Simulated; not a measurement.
## CH4Cl2Ge: geometry relaxation

CH4Cl2Ge, computed with RKS PBE0-D4/def2-SVP.

The input holds or restrains some coordinates. Forces given for the steps count only the free coordinates. Figures and captions count atoms from 1; the log counts them from 0 in places.

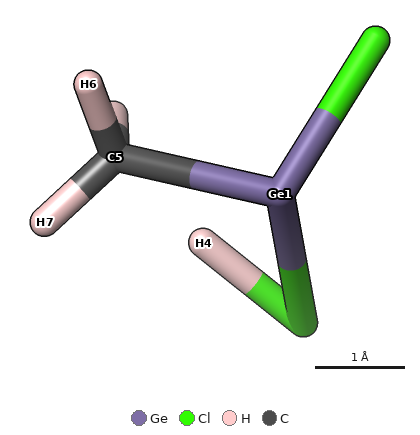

**Figure 1.** The starting structure (stick view, seen at a tilt; atoms are numbered from 1 in the order of the input). Sticks mark near contacts. Bond lengths as drawn: Cl–Ge 2.17 to 2.57 Å, Cl–H 1.48 Å, C–Ge 2.22 Å and C–H 1.09 Å.

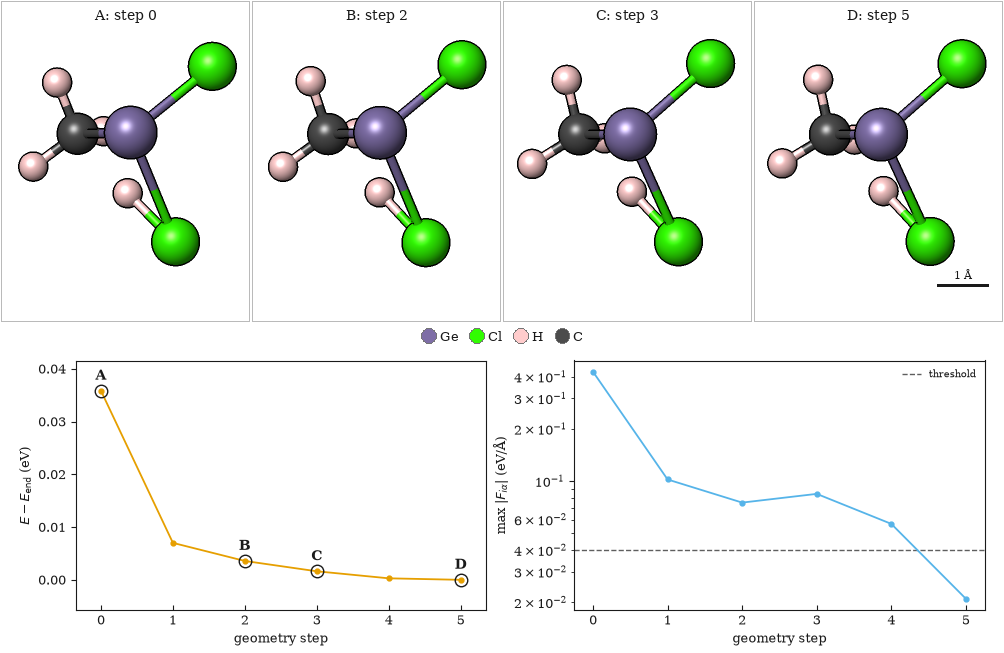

**Figure 2.** Frames of the restrained relaxation (ball-and-stick view, seen at a tilt) above the curves, on which the letters mark them (the first geometry is step 0 here and step 1 in the log).

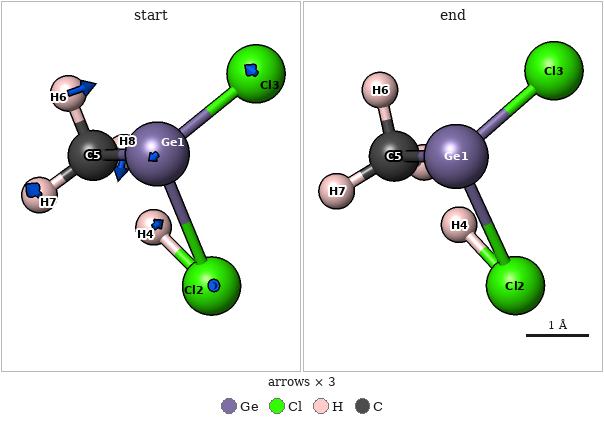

**Figure 3.** Before (left) and after (right) the restrained relaxation, at one scale (ball-and-stick view, seen at a tilt). The blue arrows give the displacements, magnified 3 times. H6 moves most after the best rigid fit: 0.17 Å. By element the largest moves are H 0.17 Å, Cl 0.10 Å, Ge 0.07 Å, C 0.02 Å. Distances before and after: Ge1–Cl3 2.172 → 2.207 Å, Ge1–Cl2 2.575 → 2.610 Å, C5–H8 1.093 → 1.107 Å, Cl2–H4 1.476 → 1.464 Å. Among the angles that change: Ge1–C5–H7 116.8° → 111.9°, H6–C5–H7 105.1° → 108.9°, Ge1–C5–H8 124.0° → 126.6°. After 5 geometry steps the energy has fallen by 0.036 eV. Largest force component: 0.43 eV/Å at the start, 0.021 eV/Å at the end. (Atoms are counted from 1 in the order of the input.)

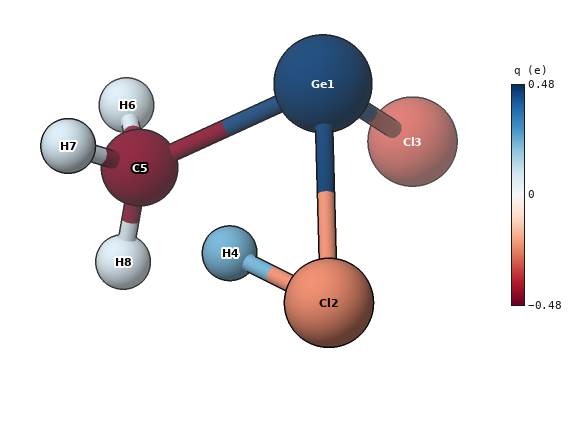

**Figure 4.** Mulliken charges, as the colour of each atom (ball-and-stick view, seen at a tilt; atoms are numbered from 1 in the order of the input). By element: Ge +0.46, Cl −0.31 to −0.23, H +0.09 to +0.24 and C −0.45 e.

These pictures come from the run below.

## Input
```yaml
crystal:
  periodic: [false, false, false]
  atoms:
    - {symbol: Ge, position_ang: [0.993700, -1.219600, 0.053400]}
    - {symbol: Cl, position_ang: [-1.172600, -1.388900, 1.434500]}
    - {symbol: Cl, position_ang: [0.134800, -1.827200, -1.846700]}
    - {symbol: H, position_ang: [-0.677100, -0.176400, 0.754800]}
    - {symbol: C, position_ang: [0.192700, 0.845700, -0.018600]}
    - {symbol: H, position_ang: [0.922400, 1.178400, -0.763300]}
    - {symbol: H, position_ang: [0.372800, 1.473600, 0.854700]}
    - {symbol: H, position_ang: [-0.766700, 1.114400, -0.468900]}
basis:
  gaussian: {orbitals: def2-SVP}
hamiltonian: {xc: pbe0, dispersion: d4}
relax: {f_tol: 0.04, max_steps: 150, escape_saddle: false, constraints: [{distance: [0, 3]}, {distance: [0, 4]}, {distance: [3, 4]}]}
```

Command:
```bash
dft run in.yaml --threads 4 --pin off --events-out ev --progress --plain --max-ram 9574MiB
```

## Output
```
Functional definition: PBE0
  name "PBE0"
  cite "Adamo & Barone, J. Chem. Phys. 110, 6158 (1999) doi:10.1063/1.478522"
  cite "Perdew, Burke & Ernzerhof, Phys. Rev. Lett. 77, 3865 (1996) doi:10.1103/PhysRevLett.77.3865"
  parent pbe
  parameter a = 0.25
  parameter kappa = 0.804
  parameter beta = 0.06672455060314922
  exchange = (1 - a)*pbe_x(kappa = kappa, mu = beta*pi^2/3) + a*exact_x
  correlation = pbe_c(beta = beta)
1060 factors; integrals over basis functions are off by at most 3.1e-4 eV
mean field evaluation 1: about -82629.1882 eV, gradient 4.4e1 eV
mean field evaluation 2: about -82625.2636 eV, gradient 5.5e1 eV
mean field evaluation 4: about -82633.8466 eV, gradient 1.8e0 eV
mean field evaluation 8: about -82633.8635 eV, gradient 1.5e-1 eV
mean field evaluation 16: about -82633.8635 eV, gradient 3.0e-5 eV
mean field -82633.86351749 eV, -3036.7384730233 hartree, gradient 3.0e-5 eV, S^2 0.000000; 0 other end points of the search recorded, 0 dependent functions left out
the calculation of the forces begins
reference -82633.86354042 eV, -3036.7384738661 hartree; 38, 38 occupied and 64, 64 virtual orbitals, 1060 factors
relax step   1: F+E_penalty+E_count = -82634.05249769 eV  Δ(F+E_penalty+E_count) = +0.000e0 eV  max|allowed force component| = 4.267e-1 eV/Å  Δτ_max = 0.0000 Å  (27 SCF iters, accepted)
  distance Ge 0 - H 3 held at 2.090885 Å   reaction = +1.8962e-1 eV/Å
  distance Ge 0 - C 4 held at 2.216359 Å   reaction = +4.6735e-1 eV/Å
  distance H 3 - C 4 held at 1.548996 Å   reaction = -3.1268e-2 eV/Å
these checks for a lower state are left out or cut short: starts, cluster_reference, orbital_swaps, neighbouring_geometries, increment
1060 factors; integrals over basis functions are off by at most 3.7e-4 eV
mean field -82633.89150040 eV, -3036.7395013763 hartree, gradient 5.1e-6 eV, S^2 0.000000; 0 other end points of the search recorded, 0 dependent functions left out
the calculation of the forces begins
reference -82633.89152325 eV, -3036.7395022161 hartree; 38, 38 occupied and 64, 64 virtual orbitals, 1060 factors
relax step   2: F+E_penalty+E_count = -82634.08133332 eV  Δ(F+E_penalty+E_count) = -2.884e-2 eV  max|allowed force component| = 1.022e-1 eV/Å  Δτ_max = 0.0468 Å  (29 SCF iters, accepted)
  distance Ge 0 - H 3 held at 2.090885 Å   reaction = +2.3267e-1 eV/Å
  distance Ge 0 - C 4 held at 2.216359 Å   reaction = +4.6613e-1 eV/Å
  distance H 3 - C 4 held at 1.548996 Å   reaction = -1.0833e-1 eV/Å
these checks for a lower state are left out or cut short: starts, cluster_reference, orbital_swaps, neighbouring_geometries, increment
1060 factors; integrals over basis functions are off by at most 5.1e-4 eV
mean field -82633.89478953 eV, -3036.7396222497 hartree, gradient 5.4e-6 eV, S^2 0.000000; 0 other end points of the search recorded, 0 dependent functions left out
the calculation of the forces begins
reference -82633.89481236 eV, -3036.7396230888 hartree; 38, 38 occupied and 64, 64 virtual orbitals, 1060 factors
relax step   3: F+E_penalty+E_count = -82634.08476197 eV  Δ(F+E_penalty+E_count) = -3.429e-3 eV  max|allowed force component| = 7.520e-2 eV/Å  Δτ_max = 0.0338 Å  (29 SCF iters, accepted)
  distance Ge 0 - H 3 held at 2.090885 Å   reaction = +2.0137e-1 eV/Å
  distance Ge 0 - C 4 held at 2.216359 Å   reaction = +4.9632e-1 eV/Å
  distance H 3 - C 4 held at 1.548996 Å   reaction = -1.6202e-1 eV/Å
these checks for a lower state are left out or cut short: starts, cluster_reference, orbital_swaps, neighbouring_geometries, increment
1060 factors; integrals over basis functions are off by at most 6.8e-4 eV
mean field evaluation 32: about -82633.8164 eV, gradient 4.5e0 eV
mean field -82633.89667055 eV, -3036.7396913757 hartree, gradient 8.3e-6 eV, S^2 0.000000; 0 other end points of the search recorded, 0 dependent functions left out
the calculation of the forces begins
reference -82633.89669324 eV, -3036.7396922096 hartree; 38, 38 occupied and 64, 64 virtual orbitals, 1060 factors
relax step   4: F+E_penalty+E_count = -82634.08671857 eV  Δ(F+E_penalty+E_count) = -1.957e-3 eV  max|allowed force component| = 8.443e-2 eV/Å  Δτ_max = 0.1182 Å  (28 SCF iters, accepted)
  distance Ge 0 - H 3 held at 2.090885 Å   reaction = +1.6943e-1 eV/Å
  distance Ge 0 - C 4 held at 2.216359 Å   reaction = +5.4352e-1 eV/Å
  distance H 3 - C 4 held at 1.548996 Å   reaction = -9.6894e-2 eV/Å
these checks for a lower state are left out or cut short: starts, cluster_reference, orbital_swaps, neighbouring_geometries, increment
1060 factors; integrals over basis functions are off by at most 7.4e-4 eV
mean field -82633.89819978 eV, -3036.7397475739 hartree, gradient 8.6e-5 eV, S^2 0.000000; 0 other end points of the search recorded, 0 dependent functions left out
the calculation of the forces begins
reference -82633.89822247 eV, -3036.7397484080 hartree; 38, 38 occupied and 64, 64 virtual orbitals, 1060 factors
relax step   5: F+E_penalty+E_count = -82634.08805090 eV  Δ(F+E_penalty+E_count) = -1.332e-3 eV  max|allowed force component| = 5.669e-2 eV/Å  Δτ_max = 0.0112 Å  (26 SCF iters, accepted)
  distance Ge 0 - H 3 held at 2.090885 Å   reaction = +1.7480e-1 eV/Å
  distance Ge 0 - C 4 held at 2.216359 Å   reaction = +5.1241e-1 eV/Å
  distance H 3 - C 4 held at 1.548996 Å   reaction = -9.8449e-2 eV/Å
these checks for a lower state are left out or cut short: starts, cluster_reference, orbital_swaps, neighbouring_geometries, increment
1060 factors; integrals over basis functions are off by at most 7.6e-4 eV
mean field -82633.89874792 eV, -3036.7397677178 hartree, gradient 8.8e-5 eV, S^2 0.000000; 0 other end points of the search recorded, 0 dependent functions left out
the calculation of the forces begins
reference -82633.89877064 eV, -3036.7397685526 hartree; 38, 38 occupied and 64, 64 virtual orbitals, 1060 factors
relax step   6: F+E_penalty+E_count = -82634.08833718 eV  Δ(F+E_penalty+E_count) = -2.863e-4 eV  max|allowed force component| = 2.098e-2 eV/Å  Δτ_max = 0.0316 Å  (26 SCF iters, accepted)
  distance Ge 0 - H 3 held at 2.090885 Å   reaction = +2.0156e-1 eV/Å
  distance Ge 0 - C 4 held at 2.216359 Å   reaction = +4.7478e-1 eV/Å
  distance H 3 - C 4 held at 1.548996 Å   reaction = -9.1266e-2 eV/Å
1060 factors; integrals over basis functions are off by at most 7.6e-4 eV
mean field evaluation 64: about -82633.8987 eV, gradient 9.5e-5 eV
mean field -82633.89874792 eV, -3036.7397677178 hartree, gradient 8.8e-5 eV, S^2 0.000000; 1 other end points of the search recorded, 0 dependent functions left out
the calculation of the forces begins
reference -82633.89877064 eV, -3036.7397685526 hartree; 38, 38 occupied and 64, 64 virtual orbitals, 1060 factors
Total energy: -82634.08835989 eV, -3036.7467358292 hartree
Atom 0 at     1.023226    -1.201118     0.113025 Å, force    -0.350679     0.528835     0.022369 eV/Å
Atom 1 at    -1.242900    -1.359566     1.398090 Å, force     0.013768     0.020981    -0.017551 eV/Å
Atom 2 at     0.235902    -1.811014    -1.856724 Å, force     0.004153     0.011448     0.019162 eV/Å
Atom 3 at    -0.715133    -0.192302     0.689394 Å, force     0.117703    -0.155282    -0.014327 eV/Å
Atom 4 at     0.196565     0.852112    -0.001542 Å, force     0.240520    -0.379675    -0.015269 eV/Å
Atom 5 at     0.814525     1.105861    -0.880103 Å, force    -0.008478    -0.007203     0.003461 eV/Å
Atom 6 at     0.515265     1.471202     0.850168 Å, force    -0.007101    -0.013300    -0.000233 eV/Å
Atom 7 at    -0.827450     1.134826    -0.312408 Å, force    -0.009886    -0.005805     0.002388 eV/Å
Dipole moment:     0.253223     0.416995     0.166395 e Å
```

## Trajectory as extended XYZ (Å, eV, eV/Å), 6 frames, from step=1 to step=6
```
8
Properties=species:S:1:pos:R:3:forces:R:3 step=1 energy=-82634.05250
Ge    0.9937   -1.2196    0.0534    0.0380   0.6433   0.4249
Cl   -1.1726   -1.3889    1.4345   -0.0573   0.1989  -0.0045
Cl    0.1348   -1.8272   -1.8467   -0.2067  -0.0929  -0.4267
H    -0.6771   -0.1764    0.7548    0.1404  -0.2979  -0.0701
C     0.1927    0.8457   -0.0186    0.1591  -0.4601   0.1212
H     0.9224    1.1784   -0.7633    0.2813  -0.0959  -0.3025
H     0.3728    1.4736    0.8547    0.0560   0.1218   0.4090
H    -0.7667    1.1144   -0.4689   -0.4109  -0.0172  -0.1513
8
Properties=species:S:1:pos:R:3:forces:R:3 step=2 energy=-82634.08133
Ge    1.0168   -1.2058    0.0669   -0.3074   0.5449   0.1161
Cl   -1.1866   -1.3716    1.4446    0.0053   0.1022  -0.0166
Cl    0.1370   -1.7933   -1.8600   -0.0226  -0.0201  -0.0841
H    -0.6780   -0.1860    0.7447    0.1208  -0.2360  -0.0458
C     0.1888    0.8484   -0.0156    0.2748  -0.3651   0.0553
H     0.9277    1.1363   -0.7830   -0.0075  -0.0100  -0.0596
H     0.3818    1.4757    0.8664    0.0041   0.0118   0.0601
H    -0.7875    1.0963   -0.4641   -0.0674  -0.0278  -0.0253
8
Properties=species:S:1:pos:R:3:forces:R:3 step=3 energy=-82634.08476
Ge    1.0208   -1.2062    0.0711   -0.3371   0.5332   0.0578
Cl   -1.2027   -1.3534    1.4450    0.0280   0.0752  -0.0426
Cl    0.1514   -1.7916   -1.8702    0.0095   0.0217   0.0183
H    -0.6815   -0.1883    0.7329    0.0803  -0.2340   0.0210
C     0.1965    0.8496   -0.0096    0.2800  -0.3807  -0.0600
H     0.9131    1.1366   -0.8015   -0.0674  -0.0056   0.0205
H     0.3992    1.4784    0.8719   -0.0140  -0.0378  -0.0250
H    -0.7968    1.0748   -0.4397    0.0207   0.0280   0.0101
8
Properties=species:S:1:pos:R:3:forces:R:3 step=4 energy=-82634.08672
Ge    1.0276   -1.2063    0.1097   -0.3913   0.5760  -0.0215
Cl   -1.2435   -1.3455    1.4077   -0.0159  -0.0790   0.0484
Cl    0.2260   -1.7902   -1.8626    0.0161  -0.0146   0.0255
H    -0.7024   -0.1958    0.7077    0.0682  -0.0964  -0.0548
C     0.1969    0.8453   -0.0041    0.2983  -0.4109  -0.0337
H     0.8229    1.1068   -0.8719    0.0770   0.0132  -0.0347
H     0.4928    1.4671    0.8508    0.0320   0.0503   0.0544
H    -0.8203    1.1186   -0.3375   -0.0844  -0.0386   0.0163
8
Properties=species:S:1:pos:R:3:forces:R:3 step=5 energy=-82634.08805
Ge    1.0227   -1.2054    0.1062   -0.3173   0.5726   0.0449
Cl   -1.2351   -1.3476    1.4078   -0.0423  -0.0567   0.0344
Cl    0.2223   -1.7971   -1.8604   -0.0124  -0.0124  -0.0195
H    -0.7083   -0.1932    0.6985    0.1023  -0.1215  -0.0206
C     0.1976    0.8488   -0.0036    0.2851  -0.3894  -0.0219
H     0.8322    1.1100   -0.8671   -0.0018   0.0118  -0.0173
H     0.4927    1.4707    0.8544   -0.0081  -0.0089   0.0015
H    -0.8240    1.1138   -0.3358   -0.0056   0.0045  -0.0014
8
Properties=species:S:1:pos:R:3:forces:R:3 step=6 energy=-82634.08834
Ge    1.0232   -1.2011    0.1130   -0.3507   0.5288   0.0224
Cl   -1.2429   -1.3596    1.3981    0.0138   0.0210  -0.0176
Cl    0.2359   -1.8110   -1.8567    0.0042   0.0114   0.0192
H    -0.7151   -0.1923    0.6894    0.1177  -0.1553  -0.0143
C     0.1966    0.8521   -0.0015    0.2405  -0.3797  -0.0153
H     0.8145    1.1059   -0.8801   -0.0085  -0.0072   0.0035
H     0.5153    1.4712    0.8502   -0.0071  -0.0133  -0.0002
H    -0.8275    1.1348   -0.3124   -0.0099  -0.0058   0.0024
```

## Results in brief

```csv
quantity,value
outcome,converged under the restraints of the input
total energy,−82634.0884 eV
mean-field energy,−82633.8988 eV
dispersion energy,−0.1896 eV
SCF solution under orbital rotations,stable
"largest force (length of the vector) at the end, held atoms and coordinates included",0.635 eV/Å
dipole moment,2.48 D
hardware,"4 threads of Arm Neoverse V1, 23 GiB of memory available, shared host"
wall time,11 s (CPU time 39 s)
peak memory,0.25 GiB
```
